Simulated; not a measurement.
# WC (Qusongite, P-6m2): energy less the reference against strain, fitted and tested on a withheld row

System: WC (Qusongite, P-6m2), 1 C and 1 W in the cell. From the study “WC (Qusongite, P-6m2): modes against uniaxial strain along c”.

Method: DFT PBEsol, scalar-relativistic, plane waves, PAW; PAW set soft_1. Settings shared by all rows: cutoff 420 eV. Spin-orbit coupling is left out, which can matter for the heavy elements here. The PAW files were made for PBE; the program adapts parts of them to the functional of the run, but their partial waves stay those of PBE, an approximation that was not tested in this session. Only the zone centre was solved, so an instability at another wavevector cannot show here.

Stress is positive in compression; energies are extrapolated to zero smearing, and E0 is that at rest; the edges not held and the atoms are relaxed in each cell; all runs use 18×18×16 k points and Methfessel-Paxton smearing of 0.2 eV.

Computed values, one withheld:

```tsv
strain (%)	energy less the reference (meV/atom)
-4	?
-3	27.78
-2	12.20
-1	3.05
0	0.00
1	2.85
2	11.29
3	25.05
4	43.78
```

Q: Fit the rows given and predict the energy less the reference at strain = -4 %.

**Law.** Counted from rest, the energy starts with the square of the strain, and a cubic term holds the first anharmonic part. In symbols, E = c2 x² + c3 x³, x in %, with energy less the reference in meV/atom.

**Fit.** Least squares on 7 rows gives c2 = 2.9368 and c3 = -0.050414.

```tsv
strain (%)	computed	fit	computed − fit
-3	27.78	27.792	-0.012
-2	12.20	12.151	0.049
-1	3.05	2.987	0.063
1	2.85	2.886	-0.036
2	11.29	11.344	-0.054
3	25.05	25.070	-0.020
4	43.78	43.762	0.018
```

The cubic term is negative, so stretching costs less than compression of the same size.

**Prediction.** At strain = -4 % the law predicts 50.215 meV/atom. The computed value is 50.28 meV/atom, 0.065 above the prediction. The row lies beyond the fitted rows, so this is an extrapolation. The miss is 1.6 times the rms residual of the fit, 0.041.

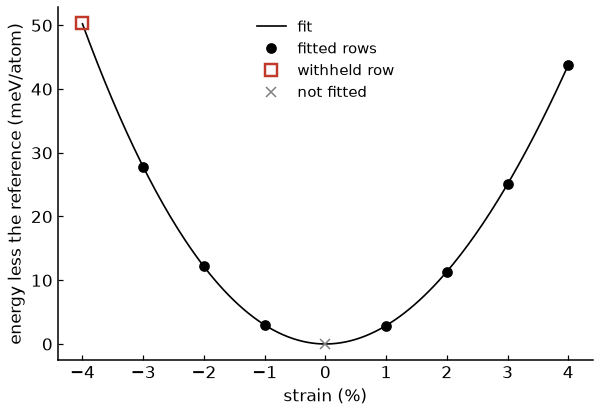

The rows, the fitted law and the withheld row.

Measured cost of this study's runs, whether or not they are used above (PBEsol, WC, 2 atoms, cutoff 420 eV), all on 4 threads of Intel Xeon at 2.50GHz (Skylake/Cascade Lake), shared host:

| run | k-mesh | runs | wall time |
| --- | --- | --- | --- |
| cell relaxation | 18×18×14 | 1 | 38 s |
| cell relaxation | 18×18×16 | 9 | 27 to 97 s each |
| DFPT phonons | 18×18×16 | 9 | 55 to 72 s each |

[Logs are printed without paths, hosts, clocks, repeated set-up lines and the standing remarks that a program may print on its own settings, such as how far it seeks lower states.]

[Hosts, paths, dates, database ids (printed as entryN), source tags and the programs' standing remarks are cut or masked in the printed files.]
